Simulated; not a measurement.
# BCO (doublet): from Hartree-Fock to the top rungs at distance C1–B2 = 2.890 Å, cc-pVDZ

Aim: climb from Hartree-Fock through coupled cluster and multireference methods for BCO (doublet) at one geometry and basis, and see what each rung misses.

Program: an electronic-structure code, Gaussian basis. Level of theory: cc-pVDZ, core rule «outside noble gas», up to 3 orbitals frozen. These are calculated values, not measurements.

Plan: UHF; CCSD(T) on ROHF; CCSD(T) on UHF; BCCD(T) on ROHF; CISD; CCSDT(Q) on ROHF; CCSDT(Q) on UHF; CASSCF and MRCISD+Q, 3 electrons in 3 orbitals; CASSCF and NEVPT2, 3 electrons in 3 orbitals; CASSCF and NEVPT2, 11 electrons in 11 orbitals.

19 further runs of the same task are left out: 2 for a known fault of the program, 1 for a mislabelled method, 11 that didn't finish, 5 set aside as unsound or not needed.

### Step 1. What is computed

The geometry derives from a PBE0/def2-TZVP stationary point (not a proven minimum). One bond is set to the value named and the two fragments are kept rigid.

3 atoms, charge 0, spin multiplicity 2.

Atoms are counted from 1 here; the program's logs count them from 0.

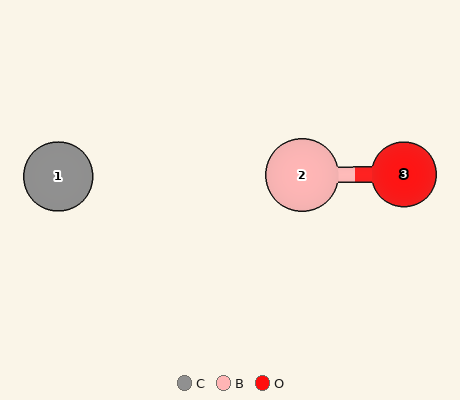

The geometry (carbon grey, boron pink, oxygen red); atoms are numbered from 1 in the order of the file.

In the tables R marks a restricted open-shell determinant and U an unrestricted one; 'valence' is the active space of 11 electrons in 11 orbitals; 'pair' is the active space of 3 electrons in 3 orbitals; energies count from the table's Hartree-Fock row.

### Step 2. UHF

in.yaml

```yaml
crystal:
  periodic: [false, false, false]
  atoms:
    - {symbol: C, position_ang: [0.000000, 0.000000, 2.329300]}
    - {symbol: B, position_ang: [0.000000, 0.000000, -0.560700]}
    - {symbol: O, position_ang: [0.000000, 0.000000, -1.768600]}
basis:
  gaussian: {orbitals: cc-pVDZ}
magnetization: {spin_polarized: true, initial_magnetization: 1}
hamiltonian: {xc: hf}
output: {orbitals: {seedname: orbitals}}
```

Command:

```console
dft run in.yaml --threads 1 --pin off --events-out ev --progress --plain --max-ram 2393MiB
```

Standard output:

```text
Functional definition: HF
  name "HF"
  cite "Fock, Z. Phys. 61, 126 (1930) doi:10.1007/BF01340294"
  parent pbe
  exchange = exact_x
  correlation = 0
393 factors; integrals over basis functions are off by at most 8.1e-4 eV
mean field evaluation 1: about -3724.4823 eV, gradient 3.4e1 eV
mean field evaluation 2: about -3724.4848 eV, gradient 3.4e1 eV
mean field evaluation 4: about -3730.4843 eV, gradient 9.5e0 eV
mean field evaluation 8: about -3732.0176 eV, gradient 1.7e0 eV
mean field evaluation 16: about -3733.8548 eV, gradient 1.1e-1 eV
mean field evaluation 32: about -3733.8506 eV, gradient 2.6e-1 eV
mean field evaluation 64: about -3731.2481 eV, gradient 1.3e0 eV
mean field evaluation 96: about -3732.6930 eV, gradient 4.6e0 eV
mean field evaluation 128: about -3729.9612 eV, gradient 3.9e0 eV
mean field evaluation 160: about -3733.6867 eV, gradient 6.0e-1 eV
mean field evaluation 192: about -3731.9152 eV, gradient 8.2e-6 eV
mean field evaluation 224: about -3733.2322 eV, gradient 6.9e-1 eV
mean field -3733.85502641 eV, -137.2166413227 hartree, gradient 9.0e-6 eV, S^2 1.701672; 12 other end points of the search recorded, 0 dependent functions left out
reference -3733.85502641 eV, -137.2166413227 hartree; 10, 9 occupied and 32, 33 virtual orbitals, 393 factors
Total energy: -3733.85502641 eV, -137.2166413227 hartree
```

Run time: 1.1 s. Hardware: 1 thread of Intel Xeon Platinum 8488C, shared host.

From the report: ⟨S²⟩ of the determinant 1.702 (pure doublet: 0.75). The determinant is far from a pure spin state, so its energy mixes those of several spin states (harmless only where they are near-degenerate, as at dissociation).

### Step 3. CCSD(T) on ROHF

Edit in.yaml of step 2 so:

```diff
@@ -8,4 +8,3 @@
   gaussian: {orbitals: cc-pVDZ}
-magnetization: {spin_polarized: true, initial_magnetization: 1}
-hamiltonian: {xc: hf}
-output: {orbitals: {seedname: orbitals}}
+magnetization: {spin_polarized: false, initial_magnetization: 1}
+correlation: {method: ccsd_t, electrons: outside_noble_gas}
```

Same command.

Standard output, shortened:

```text
Functional definition: HF
  name "HF"
  cite "Fock, Z. Phys. 61, 126 (1930) doi:10.1007/BF01340294"
  parent pbe
[...]
393 factors; integrals over basis functions are off by at most 8.1e-4 eV
[...]
mean field -3731.81606827 eV, -137.1417109930 hartree, gradient 2.8e-6 eV, S^2 0.750000; 13 other end points of the search recorded, 0 dependent functions left out
[...]
determinant -3731.81606827 eV, -137.1417109930 hartree, with singles and doubles -3742.51338297 eV, -137.5348300576 hartree
determinant -3731.17832412 eV, -137.1182743280 hartree, with singles and doubles -3740.61804262 eV, -137.4651775841 hartree
determinant -3731.16046413 eV, -137.1176179854 hartree, with singles and doubles -3740.65453044 eV, -137.4665184868 hartree
determinant -3731.13776767 eV, -137.1167839060 hartree, with singles and doubles -3740.71052177 eV, -137.4685761305 hartree
[...]
determinant -3731.29366149 eV, -137.1225128980 hartree, with singles and doubles -3742.50492580 eV, -137.5345192624 hartree
determinant -3731.29366149 eV, -137.1225128980 hartree, with singles and doubles -3742.58982475 eV, -137.5376392412 hartree
unrestricted determinant -3733.85502641 eV, -137.2166413227 hartree, S^2 1.7017
3 core orbitals not correlated: weight in the atoms' cores, before any rotation towards them, 1.000 or more for the frozen orbitals, at most 0.000 for the correlated occupied ones
reference -3731.81606827 eV, -137.1417109930 hartree; 7, 6 occupied and 32, 33 virtual orbitals, 393 factors
second order -9.41343982 eV of doubles, -0.07716953 eV of singles
cycle   1  -9.66429045 eV  change   -5.3e-1 eV  update   1.5e-1
[...]
cycle  24  -10.77909956 eV  change   -6.6e-6 eV  update   5.3e-6
perturbative correction -0.56085950 eV, -0.0206112066 hartree
WARN: these amplitudes may be one of several solutions (largest doubles amplitude 0.34, level shift 1.21 eV)
Total energy: -3743.15602734 eV, -137.5584468023 hartree
```

Run time: 7.5 s. Hardware: 1 thread of Intel Xeon Platinum 8488C, shared host.

From the report: correlation -11.3400 eV; T1 0.079; largest double amplitude 0.34. The report flags that the cluster equations may have other roots.

### Step 4. CCSD(T) on UHF

Edit in.yaml of step 3 so:

```diff
@@ -8,3 +8,3 @@
   gaussian: {orbitals: cc-pVDZ}
-magnetization: {spin_polarized: false, initial_magnetization: 1}
+magnetization: {spin_polarized: true, initial_magnetization: 1}
 correlation: {method: ccsd_t, electrons: outside_noble_gas}
```

Launched as before.

Standard output, shortened:

```text
Functional definition: HF
  name "HF"
  cite "Fock, Z. Phys. 61, 126 (1930) doi:10.1007/BF01340294"
  parent pbe
[...]
393 factors; integrals over basis functions are off by at most 8.1e-4 eV
[...]
mean field -3733.85502641 eV, -137.2166413227 hartree, gradient 1.6e-6 eV, S^2 1.701673; 23 other end points of the search recorded, 0 dependent functions left out
determinant -3733.85502641 eV, -137.2166413227 hartree, with singles and doubles -3742.67696661 eV, -137.5408416454 hartree
determinant -3733.67330629 eV, -137.2099632315 hartree, with singles and doubles -3742.40036996 eV, -137.5306769061 hartree
determinant -3733.27956706 eV, -137.1954935816 hartree, with singles and doubles -3742.19608923 eV, -137.5231697275 hartree
determinant -3733.05915816 eV, -137.1873937041 hartree, with singles and doubles -3741.84426487 eV, -137.5102404208 hartree
[...]
determinant -3733.67330629 eV, -137.2099632315 hartree, with singles and doubles -3742.40613472 eV, -137.5308887571 hartree
determinant -3733.27956706 eV, -137.1954935816 hartree, with singles and doubles -3742.36584236 eV, -137.5294080401 hartree
determinant -3731.91521951 eV, -137.1453547342 hartree, with singles and doubles -3742.47947991 eV, -137.5335841431 hartree
3 core orbitals not correlated: weight in the atoms' cores, before any rotation towards them, 1.000 or more for the frozen orbitals, at most 0.000 for the correlated occupied ones
reference -3733.85502641 eV, -137.2166413227 hartree; 7, 6 occupied and 32, 33 virtual orbitals, 393 factors
second order -8.06209370 eV of doubles, -0.00000000 eV of singles
cycle   1  -8.86595749 eV  change   -1.6e-6 eV  update   6.7e-6
[...]
cycle   5  -8.86599260 eV  change   -1.2e-5 eV  update   2.6e-6
perturbative correction -0.31930170 eV, -0.0117341210 hartree
Total energy: -3743.04032071 eV, -137.5541946622 hartree
```

Run time: 16 s. Hardware: 1 thread of Intel Xeon Platinum 8488C, shared host.

From the report: ⟨S²⟩ of the determinant 1.702 (pure doublet: 0.75); correlation -9.1853 eV; T1 0.037; largest double amplitude 0.15. The determinant is far from a pure spin state, so its energy mixes those of several spin states (harmless only where they are near-degenerate, as at dissociation).

### Step 5. BCCD(T) on ROHF

Edit in.yaml of step 4 so:

```diff
@@ -8,3 +8,3 @@
   gaussian: {orbitals: cc-pVDZ}
-magnetization: {spin_polarized: true, initial_magnetization: 1}
-correlation: {method: ccsd_t, electrons: outside_noble_gas}
+magnetization: {spin_polarized: false, initial_magnetization: 1}
+correlation: {method: bccd_t, electrons: outside_noble_gas}
```

Same command.

Standard output, shortened:

```text
Functional definition: HF
  name "HF"
  cite "Fock, Z. Phys. 61, 126 (1930) doi:10.1007/BF01340294"
  parent pbe
[...]
393 factors; integrals over basis functions are off by at most 8.1e-4 eV
[...]
mean field -3731.81606827 eV, -137.1417109930 hartree, gradient 2.8e-6 eV, S^2 0.750000; 13 other end points of the search recorded, 0 dependent functions left out
[...]
determinant -3731.81606827 eV, -137.1417109930 hartree, with singles and doubles -3742.51338297 eV, -137.5348300576 hartree
determinant -3731.17832412 eV, -137.1182743280 hartree, with singles and doubles -3740.61804262 eV, -137.4651775841 hartree
determinant -3731.16046413 eV, -137.1176179854 hartree, with singles and doubles -3740.65453044 eV, -137.4665184868 hartree
determinant -3731.13776767 eV, -137.1167839060 hartree, with singles and doubles -3740.71052177 eV, -137.4685761305 hartree
[...]
determinant -3731.29366149 eV, -137.1225128980 hartree, with singles and doubles -3742.50492580 eV, -137.5345192624 hartree
determinant -3731.29366149 eV, -137.1225128980 hartree, with singles and doubles -3742.58982475 eV, -137.5376392412 hartree
unrestricted determinant -3733.85502641 eV, -137.2166413227 hartree, S^2 1.7017
3 core orbitals not correlated: weight in the atoms' cores, before any rotation towards them, 1.000 or more for the frozen orbitals, at most 0.000 for the correlated occupied ones
reference -3731.81606827 eV, -137.1417109930 hartree; 7, 6 occupied and 32, 33 virtual orbitals, 393 factors
second order -9.41343982 eV of doubles, -0.07716953 eV of singles
cycle   1  -10.79917230 eV  change   -2.0e-2 eV  update   7.0e-2
[...]
cycle  20  -10.85971973 eV  change   -4.8e-6 eV  update   1.3e-5
perturbative correction -0.38941125 eV, -0.0143105994 hartree
WARN: these amplitudes may be one of several solutions (largest doubles amplitude 0.17, level shift 1.21 eV)
Total energy: -3743.06519924 eV, -137.5551089315 hartree
```

Wall time 8.5 s (1 thread of Intel Xeon Platinum 8488C, shared host).

From the report: correlation -11.2491 eV; largest double amplitude 0.17. The report flags that the cluster equations may have other roots.

### Step 6. CISD

Edit in.yaml of step 5 so:

```diff
@@ -9,2 +9,2 @@
 magnetization: {spin_polarized: false, initial_magnetization: 1}
-correlation: {method: bccd_t, electrons: outside_noble_gas}
+correlation: {active_space: {ras: {orbitals: [6, 1, 32], electrons: 13, max_holes: 2, max_particles: 2}, fixed_orbitals: true}}
```

Launched as before.

Standard output:

```text
Functional definition: HF
  name "HF"
  cite "Fock, Z. Phys. 61, 126 (1930) doi:10.1007/BF01340294"
  parent pbe
  exchange = exact_x
  correlation = 0
393 factors; integrals over basis functions are off by at most 8.1e-4 eV
mean field evaluation 1: about -3724.3331 eV, gradient 4.7e1 eV
mean field evaluation 2: about -3724.3357 eV, gradient 4.7e1 eV
mean field evaluation 4: about -3730.1678 eV, gradient 1.3e1 eV
mean field evaluation 8: about -3731.8165 eV, gradient 1.8e-1 eV
mean field evaluation 16: about -3728.8473 eV, gradient 1.9e1 eV
mean field evaluation 32: about -3721.7008 eV, gradient 3.6e1 eV
mean field evaluation 64: about -3731.1783 eV, gradient 2.5e-6 eV
mean field evaluation 96: about -3731.1783 eV, gradient 3.8e-2 eV
mean field evaluation 128: about -3731.1605 eV, gradient 2.7e-6 eV
mean field -3731.81606827 eV, -137.1417109930 hartree, gradient 2.8e-6 eV, S^2 0.750000; 12 other end points of the search recorded, 0 dependent functions left out
reference -3731.81606827 eV, -137.1417109930 hartree; 10, 9 occupied and 32, 33 virtual orbitals, 393 factors
state -3741.00635653 eV, -137.4794478574 hartree
Total energy: -3741.00635653 eV, -137.4794478574 hartree
```

Run time: 4.2 s. Hardware: 1 thread of Intel Xeon Platinum 8488C, shared host.

From the report: 25,939 determinants.

(Part 1 of 2 ends here.)
